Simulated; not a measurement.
# Real and imaginary parts of ε for GaAs

GaAs, cubic, space group F4̄3m (No. 216), a = 5.658 Å. The program computed the response with PBEsol, from independent transitions between the bands, on a mesh of 10 × 10 × 10 k-points with the bands interpolated in between, with Gaussian lines of 0.17 eV full width.

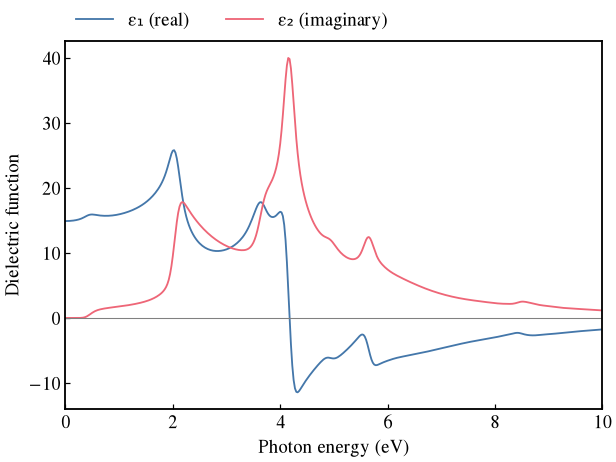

**What refractive index does the plot give for light well below the gap?** √14.90 = 3.86.

**At which photon energy is ε₂ largest?** At 4.2 eV.

Local fields are left out. The gap of PBEsol is as a rule too small: direct transitions that show just above it here may need more energy in the real crystal.

Cost of the run (SCF, optical response and bands, PBEsol, GaAs, 2 atoms, k-mesh 7×7×7, cutoff 420 eV, dense mesh 10×10×10): 12 s of wall time on 4 threads of Intel Xeon Platinum 8375C at 2.90GHz (Ice Lake), shared host.
